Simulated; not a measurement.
Single-point calculation, with input and output: Ti

Ti (slab, 9 atoms in the cell), computed with DFT PBE, scalar-relativistic, plane waves, PAW, PAW set soft_1, no spin polarisation.

The structure derives from a Materials Project entry. Figures and captions count atoms from 1; the log counts them from 0 in places.

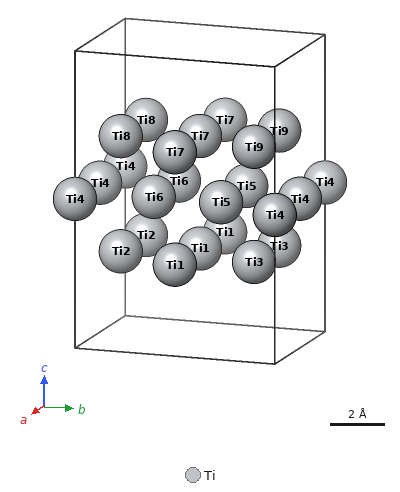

Figure 1. The structure as given in the input (spheres-only view of the 2 × 1 repeat of the cell, with the vacuum cut short, seen slightly off an axis; atoms are numbered from 1 in the order of the input). An atom can appear more than once, as a periodic image.

### Input
```yaml
crystal:
  lattice:
    - [2.8319727849, 0.0, 0.0]
    - [0.0, 7.9316622542, 0.0]
    - [0.0, 0.0, 21.4268840581]
  atoms:
    - { symbol: Ti, position: [0.0, 0.5, 0.1866813667] }
    - { symbol: Ti, position: [0.5, 0.1666666667, 0.1866813667] }
    - { symbol: Ti, position: [0.5, 0.8333333333, 0.1866813667] }
    - { symbol: Ti, position: [0.0, 0.0, 0.2903545498] }
    - { symbol: Ti, position: [0.5, 0.6684928813, 0.2891097409] }
    - { symbol: Ti, position: [0.5, 0.3315071187, 0.2891097409] }
    - { symbol: Ti, position: [0.0, 0.5, 0.3885135033] }
    - { symbol: Ti, position: [0.5, 0.1666364391, 0.3932855582] }
    - { symbol: Ti, position: [0.5, 0.8333635609, 0.3932855582] }
basis:
  ecutwfc: 420
kpoints:
  mp_grid: { grid: [9, 4, 1] }
hamiltonian:
  xc: pbe
  pseudopotentials: { kind: paw, paw: { folder: soft_1 } }
scf:
  occupations: { method: gaussian, width: 0.1 }
output:
  forces: true
  eigenvalues: true
  write_density: true
  write_potential: true
  elf: true
  volumetric_format: npy
efield:
  axis: 3
  dipole_correction: true
  ramp_width: 0.04
```

Machine: 2 threads of Arm Neoverse N1, 98 GiB of memory available, shared host.

Launch command:
```bash
dft run input.yaml --threads 2 --pin off --max-ram 6144MiB --backend cpu --events-out ev --progress --plain --runs-dir out
```

### The program's output
```
Engine: dft, aarch64-unknown-linux-gnu
Pseudopotentials: kind: paw
Pseudopotential: Ti, paw, valence charge 12, recommended cutoff 420 eV (normal), [file]
Functional definition: PBE
  parameter kappa = 0.804
  parameter beta = 0.06672455060314922
  exchange = pbe_x(kappa = kappa, mu = beta*pi^2/3)
  correlation = pbe_c(beta = beta)
Crystal: 9 atoms, lattice volume = 481.296 Å³
Basis set: ecut = 420 eV, 9433 PW (Γ), exchange–correlation on 40×108×288 points (8 copies of the dense FFT grid, shifted against one another)
Bands: 65, of which v1, the nominal top of the filled ones, is band 54 counted from 1 (53 counted from 0)
Symmetry: 4 space group operations
Space group: Pmm2 (ITA 25), of the structure as read, at distance tolerance 7.8e-5 Å
k-points: 15 of 36
Non-local potential: Ti, projectors of the file, l = 0: 3, l = 1: 2, l = 2: 3, l = 3: 1
PAW form: soft (Blöchl's): semilocal exchange-correlation on the pseudo side does not see the compensation charge
PAW one-centre angular grid: Ti, 590 points (default); XC on 64 Gauss nodes
Initial density: superposition of atomic densities (neutral atoms: chi_scale 0, normalization atom)
Initial wavefunctions: pseudopotential atomic-orbital guess
Functional: x = pbe(κ = 0.804, μ = 0.2195149727645171), c = pbe(β = 0.06672455060314922)
SCF iter   1: F=—  HF=-22501.181464 eV  |F-HF|=—  |Δ(HF+E_count)|=         —  Δρ=5.78e-2  dr2=1.24e2  ethr=3.10e-3  p=0.000 e·Å  D=1.55e-7 V/Å  ΔV_dip=-0.00 eV  dr2_dipole=6.96e-4  V_vac-E_F(+/−)=7.95/7.95 eV  ⟨swp⟩=9.9  Hψ=4810  notcnv=0
efield: sawtooth ramp at fractional position 0.7700 (placed from the atoms, in the widest stretch of the axis that holds none; the zero of the levels goes with the place), width 0.0400; the density the first Hamiltonian is built on has a dipole p = 0.000 e·Å; the dipole correction subtracts the counter field D = 1.55e-7 V/Å, which shifts the + side's vacuum level by -0.00 eV against the − side's; the planar-averaged density in the ramp window peaks in size at 3.9e-7 e/Å³
preconditioner: auto → LDOS  [metal: Δε(μ)=0.020 eV  Ē_g=2.714 eV  σ=0.100 eV  W_gap=0.11  n_scr=58 (ndim 8)  ℏωp=10.2 eV  f_vac=0.577  D(μ)=14.65/eV (n_scr^D=78)  β→1.0]
SCF iter   2: F=—  HF=-22497.557619 eV  |F-HF|=—  |Δ(HF+E_count)|=    3.62e0  Δρ=4.46e-2  dr2=9.69e1  ethr=3.10e-3  p=0.041 e·Å  D=1.56e-2 V/Å  ΔV_dip=-0.33 eV  dr2_dipole=5.51e-1  V_vac-E_F(+/−)=1.53/1.86 eV  ⟨swp⟩=7.9  Hψ=3520  notcnv=0  defer=31
SCF iter   3: F=—  HF=-22491.071705 eV  |F-HF|=—  |Δ(HF+E_count)|=    6.49e0  Δρ=1.02e-2  dr2=5.82e-1  ethr=3.10e-3  p=0.002 e·Å  D=9.12e-4 V/Å  ΔV_dip=-0.02 eV  dr2_dipole=3.82e-2  V_vac-E_F(+/−)=4.68/4.70 eV  ⟨swp⟩=4.5  Hψ=2421  notcnv=0  defer=38
SCF iter   4: F=—  HF=-22491.177881 eV  |F-HF|=—  |Δ(HF+E_count)|=   1.06e-1  Δρ=3.59e-3  dr2=1.45e-1  ethr=5.39e-4  p=-0.002 e·Å  D=-8.34e-4 V/Å  ΔV_dip=0.02 eV  dr2_dipole=2.22e-3  V_vac-E_F(+/−)=4.63/4.61 eV  ⟨swp⟩=5.6  Hψ=2064  notcnv=0  defer=25
SCF iter   5: F=—  HF=-22491.189720 eV  |F-HF|=—  |Δ(HF+E_count)|=   1.18e-2  Δρ=2.31e-3  dr2=4.20e-2  ethr=1.35e-4  p=-0.002 e·Å  D=-6.34e-4 V/Å  ΔV_dip=0.01 eV  dr2_dipole=1.40e-4  V_vac-E_F(+/−)=4.46/4.45 eV  ⟨swp⟩=3.5  Hψ=1723  notcnv=0  defer=24
SCF iter   6: F=—  HF=-22491.189212 eV  |F-HF|=—  |Δ(HF+E_count)|=   5.08e-4  Δρ=7.71e-4  dr2=5.29e-3  ethr=3.89e-5  p=-0.002 e·Å  D=-7.30e-4 V/Å  ΔV_dip=0.02 eV  dr2_dipole=3.82e-7  V_vac-E_F(+/−)=4.38/4.36 eV  ⟨swp⟩=2.7  Hψ=1389  notcnv=0  defer=23
SCF iter   7: F=—  HF=-22491.190145 eV  |F-HF|=—  |Δ(HF+E_count)|=   9.33e-4  Δρ=3.16e-4  dr2=1.01e-3  ethr=4.90e-6  p=-0.002 e·Å  D=-6.84e-4 V/Å  ΔV_dip=0.01 eV  dr2_dipole=6.21e-8  V_vac-E_F(+/−)=4.37/4.35 eV  ⟨swp⟩=2.5  Hψ=1251  notcnv=0  defer=22
SCF iter   8: F=—  HF=-22491.190551 eV  |F-HF|=—  |Δ(HF+E_count)|=   4.06e-4  Δρ=1.65e-4  dr2=2.23e-4  ethr=9.33e-7  p=-0.002 e·Å  D=-5.94e-4 V/Å  ΔV_dip=0.01 eV  dr2_dipole=1.14e-6  V_vac-E_F(+/−)=4.35/4.34 eV  ⟨swp⟩=2.6  Hψ=1281  notcnv=0  defer=20
SCF iter   9: F=—  HF=-22491.190633 eV  |F-HF|=—  |Δ(HF+E_count)|=   8.23e-5  Δρ=5.83e-5  dr2=4.65e-5  ethr=2.06e-7  p=-0.001 e·Å  D=-5.29e-4 V/Å  ΔV_dip=0.01 eV  dr2_dipole=1.56e-7  V_vac-E_F(+/−)=4.35/4.34 eV  ⟨swp⟩=2.3  Hψ=1308  notcnv=0  defer=19
SCF iter  10: F=—  HF=-22491.191067 eV  |F-HF|=—  |Δ(HF+E_count)|=   4.34e-4  Δρ=2.45e-5  dr2=6.04e-6  ethr=4.30e-8  p=-0.001 e·Å  D=-4.81e-4 V/Å  ΔV_dip=0.01 eV  dr2_dipole=7.93e-8  V_vac-E_F(+/−)=4.34/4.33 eV  ⟨swp⟩=2.4  Hψ=1255  notcnv=0  defer=20
SCF iter  11: F=—  HF=-22491.191070 eV  |F-HF|=—  |Δ(HF+E_count)|=   3.51e-6  Δρ=1.13e-5  dr2=6.76e-7  ethr=5.59e-9  p=-0.001 e·Å  D=-4.61e-4 V/Å  ΔV_dip=0.01 eV  dr2_dipole=1.86e-9  V_vac-E_F(+/−)=4.34/4.33 eV  ⟨swp⟩=3.2  Hψ=1515  notcnv=0  defer=20
SCF iter  12: F=—  HF=-22491.191071 eV  |F-HF|=—  |Δ(HF+E_count)|=   7.78e-7  Δρ=5.20e-6  dr2=1.52e-7  ethr=6.26e-10  p=-0.001 e·Å  D=-4.49e-4 V/Å  ΔV_dip=0.01 eV  dr2_dipole=6.52e-10  V_vac-E_F(+/−)=4.34/4.33 eV  ⟨swp⟩=3.1  Hψ=1849  notcnv=0  defer=20
SCF iter  13: F=-22491.191071 eV  HF=-22491.191071 eV  |F-HF|=3.17e-8  |Δ(HF+E_count)|=   3.73e-7  Δρ=2.33e-6  dr2=4.64e-8  ethr=9.26e-11  p=-0.001 e·Å  D=-4.42e-4 V/Å  ΔV_dip=0.01 eV  dr2_dipole=6.60e-12  V_vac-E_F(+/−)=4.34/4.33 eV  ⟨swp⟩=27.2  Hψ=8510  notcnv=0
SCF 1 converged in 13 iterations: F = -22491.191071 eV  dr2 = 4.64e-8
  greatest PAW one-centre occupation: 0.999 electrons in one spin orbital (limit 2), on the Ti atom at site 3 (counted from 0), in its partial waves of l = 0
```

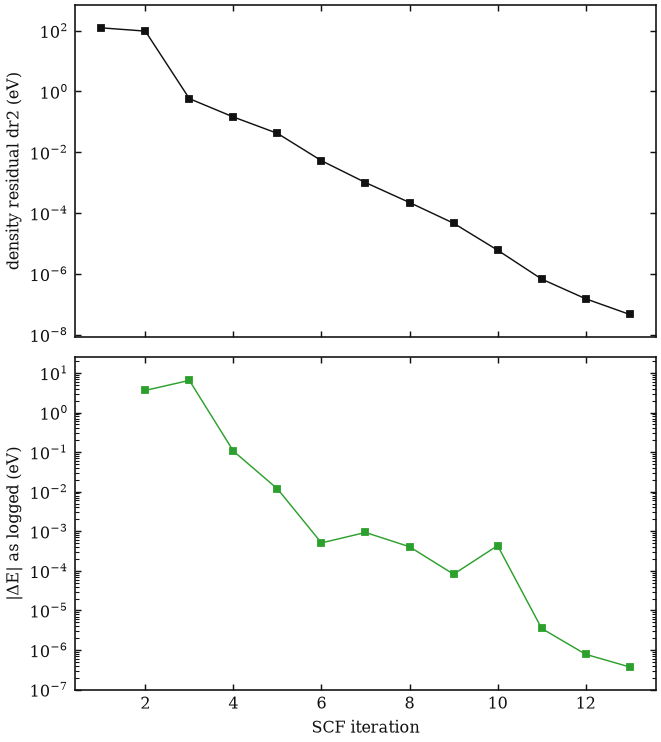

Figure 2. Convergence of the self-consistent field: density residual dr2 and size of the energy change against the SCF iteration. The residual falls at every step.

```
WARN: The output density's exchange-correlation potential varies sharply where the density is thin. Do not read a vacuum level from v_tot or v_xc, or from such a field of the output density. On a cell that repeats whose density bears no net charge and no dipole along the vacuum's axis use v_es (v_loc + v_h of the components); under efield.dipole_correction with no amplitude use v_es + v_field, which holds any external_charges[].barrier, or the levels of the report's work_function block, which leave it out; under a non-zero efield.amplitude the vacuum is tilted and has no level; on a cell that repeats and bears such a dipole with no correction it is tilted too, and efield.dipole_correction with no amplitude gives each side of its ramp a level where efield: is served; in a cell that repeats whose density bears a net charge (total_charge, or a fill off its count) it is curved and has none; of a slab under crystal.periodic whose density bears no net charge use v_es, which has a level on each side, short of where the two are joined; of another it falls or rises all the way out and has none; of a slab beside external_charges read slab_vacuum_level instead, which it has where they leave it neutral. The grid or the basis barely resolves most such structure, and the values can differ between equally converged runs; as a rule a tighter scf.convergence.dr2_threshold does not remove it. Where the density itself ripples (under the LDA too) a higher basis.ecutwfc lessens it. The files hold the spikes' plane waves up to the density's cutoff. Files: v_tot_of_output_density and the like, and their columns of v_z.tsv (output.write_potential); v_xc_of_output_density and the like, and their columns of v_comp_z.tsv (output.write_potential_components). Measured: with its Gaussian average of σ = 0.25 Å subtracted twice, the exchange-correlation potential is over 0.1 eV at 188 of the grid points where the equally averaged density (valence and model cores) is under 1e-3 e/Å³, and 0.301 eV at the most among them, at an averaged density of 2.3e-8 e/Å³. The input density's (outcome.potential() and, of a run that writes arrays, v_tot and v_xc) is over 0.1 eV, so measured, at 48 points of its own thin density, 0.152 eV at the most. See output.write_potential in the manual, Limitations
SCF converged after 13 iterations
Free energy (F): -22491.191071 eV
Harris-Foulkes:  -22491.191071 eV  (|F-HF|=3.17e-8)
Internal energy: -22491.106206 eV  (E = F + TS)
E sigma→0 (E₀):  -22491.148639 eV
Entropy (-TS):   -0.084865 eV (-9.429 meV/atom)
Fermi energy:    1.509117 eV
Dipole field:    D = -0.000440 V/Å  (p = -0.001169 e·Å, saw-weighted, corrected)
Work function:   Φ+ = 4.3388 eV   Φ− = 4.3294 eV
Levels:          The Fermi level and band energies are counted from a zero that moves with the ramp; work functions are not
--- Per-component energies (eV) ---
  E_band       = -2687.191803
  E_kinetic    = 2531.800820
  E_local      = -90737.949979  (includes V_loc(G=0)·N_el)
  E_nonlocal   = 549.833063
  E_hartree    = 43920.848447
  E_xc         = -1040.106419
  E_vxc        = -1301.838880  (∫ρ·V_xc dr)
  E_paw        = -9382.840358  (= ΣΔE_a)
  E_vpaw       = -1570.707372  (= ΣTr[D̂ρ^β])
  E_aug_tail   = -0.000717  (compensation charges beyond the density's cutoff)
  E_efield     = 0.000000  (sawtooth field / dipole correction)
  E_vefield    = -0.000695  (∫n·V_field dr)
  E_ewald      = 31667.308936
  E_smearing   = -0.084865  (= −TS)
  E_closure    = 0.000000  (closes the sum)
  Σ components = -22491.191071   (vs F -22491.191071, Δ=0.00e0)
--- Forces (eV/Å), atoms counted from 1 ---
  atom   1  Ti     0.00000000     0.00000000     0.14547214
  atom   2  Ti     0.00000000     0.00663848    -0.08076399
  atom   3  Ti     0.00000000    -0.00663848    -0.08076399
  atom   4  Ti     0.00000000     0.00000000     0.00105972
  atom   5  Ti     0.00000000    -0.02164204    -0.00130704
  atom   6  Ti     0.00000000     0.02164204    -0.00130704
  atom   7  Ti     0.00000000     0.00000000     0.01660864
  atom   8  Ti     0.00000000     0.03037208     0.00051551
  atom   9  Ti     0.00000000    -0.03037208     0.00051551
  max |Σ_I F_I| component: 2.95e-5 eV/Å
--- Band table (eV; the first three rows and the last of 15) ---
  k-point 0: bands = ["-55.4773", "-55.4284", "-55.1917", "-55.1643", "-55.1232", "-55.1055", "-55.0656", "-54.9357", "-54.8853", "-31.9071", "-31.8481", "-31.8085", "-31.7164", "-31.7020", "-31.6668", "-31.6297", "-31.6246", "-31.5706", "-31.5259", "-31.4514", "-31.4125", "-31.3161", "-31.2305", "-31.2293", "-31.2093", "-31.1955", "-31.1832", "-31.1714", "-31.1683", "-31.1320", "-31.0479", "-31.0302", "-31.0106", "-30.9945", "-30.9593", "-30.9013", "-4.0025", "-2.5623", "-1.8143", "-1.7142", "-1.3358", "-0.9935", "-0.6782", "-0.4631", "0.3991", "0.6531", "0.8866", "1.0384", "1.0983", "1.1014", "1.1177", "1.2605", "1.2932", "1.3283", "1.4001", "1.4544", "1.5908", "1.7154", "1.9545", "1.9607", "2.0293", "2.3073", "2.5725", "2.7017", "2.7342"]
  k-point 1: bands = ["-55.4772", "-55.4282", "-55.1920", "-55.1649", "-55.1234", "-55.1051", "-55.0656", "-54.9341", "-54.8863", "-31.9031", "-31.8572", "-31.8432", "-31.7573", "-31.6680", "-31.6614", "-31.6313", "-31.6115", "-31.5473", "-31.4881", "-31.4511", "-31.4121", "-31.3187", "-31.2321", "-31.2213", "-31.2108", "-31.1987", "-31.1890", "-31.1810", "-31.1701", "-31.1347", "-31.0452", "-31.0208", "-31.0172", "-30.9906", "-30.9623", "-30.9195", "-3.8269", "-2.5746", "-2.3964", "-1.3166", "-1.2676", "-1.0307", "-0.6682", "-0.4749", "0.1244", "0.6236", "0.8146", "0.8904", "0.9169", "0.9478", "1.2309", "1.2581", "1.3241", "1.4437", "1.5721", "1.6240", "1.7655", "1.8154", "1.8542", "2.0333", "2.3074", "2.3604", "2.4639", "2.6514", "2.7243"]
  k-point 2: bands = ["-55.4770", "-55.4281", "-55.1924", "-55.1655", "-55.1237", "-55.1048", "-55.0657", "-54.9324", "-54.8873", "-31.8906", "-31.8881", "-31.8507", "-31.7814", "-31.6803", "-31.6647", "-31.6077", "-31.5889", "-31.5247", "-31.4543", "-31.4508", "-31.4116", "-31.3230", "-31.2346", "-31.2253", "-31.2123", "-31.2100", "-31.1954", "-31.1789", "-31.1688", "-31.1291", "-31.0413", "-31.0237", "-31.0128", "-30.9879", "-30.9650", "-30.9418", "-3.3852", "-3.2557", "-2.0262", "-1.8180", "-0.9491", "-0.8217", "-0.6669", "-0.6133", "-0.1597", "0.5048", "0.8154", "0.8279", "1.0361", "1.0901", "1.0916", "1.1010", "1.2910", "1.5944", "1.7046", "1.7374", "1.7879", "1.8236", "1.9884", "2.1231", "2.1817", "2.2614", "2.5782", "2.6539", "2.8075"]
  k-point 14: bands = ["-55.4217", "-55.3716", "-55.1260", "-55.1101", "-55.0730", "-55.0532", "-55.0252", "-54.8807", "-54.8355", "-31.9151", "-31.8716", "-31.8244", "-31.7576", "-31.7515", "-31.7470", "-31.6985", "-31.6365", "-31.6353", "-31.5956", "-31.5815", "-31.5741", "-31.5737", "-31.5518", "-31.5473", "-31.4486", "-31.4332", "-31.3948", "-31.3033", "-31.2824", "-31.2317", "-31.1898", "-31.1562", "-31.1010", "-30.9850", "-30.9417", "-30.8992", "-0.8949", "-0.8608", "-0.8109", "-0.4811", "-0.4133", "-0.3584", "-0.2857", "-0.1337", "0.0143", "0.1925", "0.3336", "0.3574", "0.3907", "0.8529", "0.8966", "1.2063", "1.6116", "1.6835", "1.7099", "1.7664", "1.8289", "1.9472", "2.1792", "2.4686", "2.5090", "2.6864", "2.7142", "2.7464", "2.7941"]
```

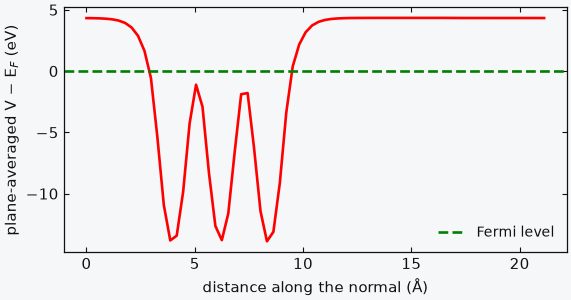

Figure 3. Plane average of the electrostatic potential energy of an electron across the cell, from the Fermi level. The vacuum level lies 4.34 eV above the Fermi level.

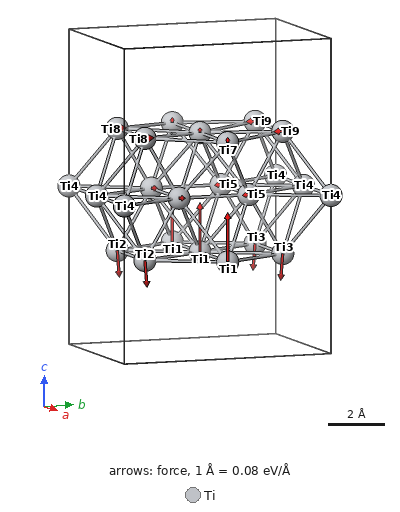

Figure 4. Forces on the atoms as red arrows (ball-and-stick view of the 2 × 1 repeat of the cell, with the vacuum cut short, seen slightly off an axis; atoms are numbered from 1 in the order of the input); the smallest are left out. The largest act on Ti1 (0.15 eV/Å); Ti2, Ti3 (0.08 eV/Å). The geometry is not a stationary point of this energy.

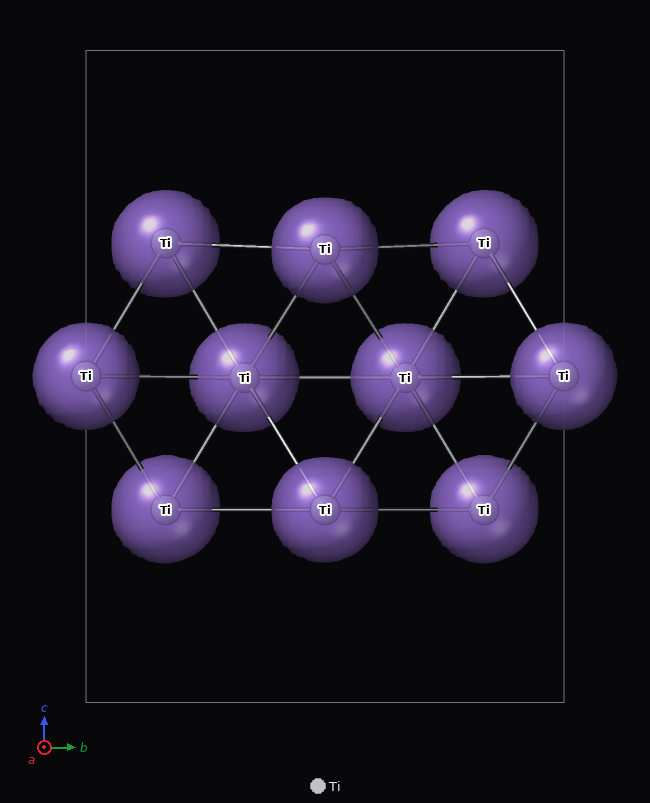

Figure 5. Isosurface of the valence pseudo-density at 0.6 e/Å³ (purple), seen along the a axis. Sticks mark near contacts. At this value the density breaks into separate islands; it holds about 75 % of the electrons treated as valence (semicore included). It is pinched off along the Ti–Ti (2.55 Å), Ti–Ti (2.64 Å), Ti–Ti (2.83 Å) and Ti–Ti (2.89 Å) contacts. On the grid the lowest density along these lines, outside the cores, is 0.26 e/Å³ (Ti–Ti, 2.55 Å), 0.23 e/Å³ (Ti–Ti, 2.64 Å), 0.2 e/Å³ (Ti–Ti, 2.83 Å) and 0.21 e/Å³ (Ti–Ti, 2.89 Å). In a PAW calculation such maps are meaningful between the atoms, not at the nuclei.

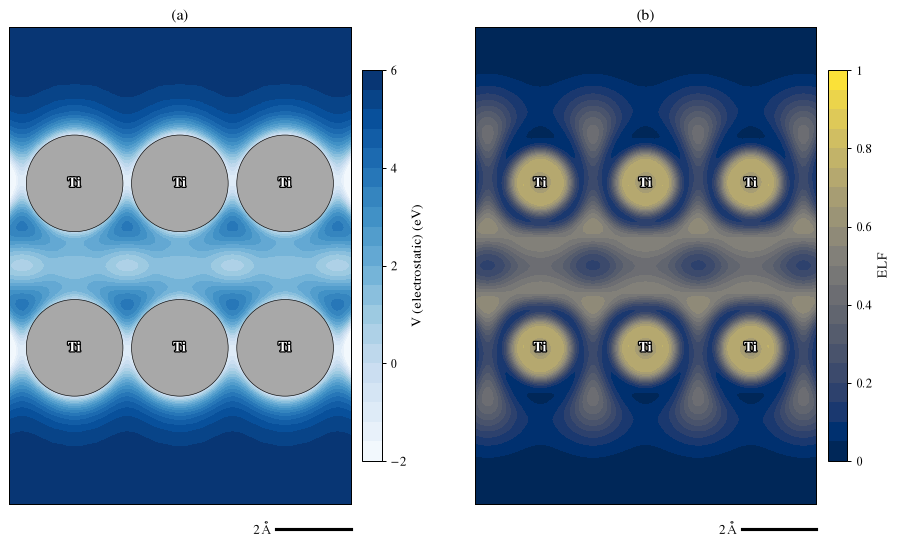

Figure 6. (a) electrostatic potential energy of an electron; (b) ELF on the (010) plane of the calculation cell, a cut from vacuum to vacuum. Grey discs, where drawn, cover atomic cores. Atoms in the plane: Ti. Ti–Ti (2.83 Å): the ELF is about 0.25 at the midpoint (no shared electron pair). The strong features right at Ti lie inside the PAW spheres (semicore, d or f shells) and say nothing about bonding.

### Summary

| quantity | value |
| --- | --- |
| outcome | converged |
| electrons treated | 108 |
| free energy | −22491.1911 eV |
| work function, top face | 4.34 eV |
| work function, bottom face | 4.33 eV |
| Fermi energy | 1.509 eV |
| gap on the k-point mesh | none (metallic) |
| work function (upper face) | 4.34 eV |
| largest force (length of the vector) | 0.145 eV/Å |
| wall time | 75 s (CPU time 2.5 min) |
| peak memory | 0.85 GiB |

The program warns: the exchange-correlation potential is rough where the density is thin.
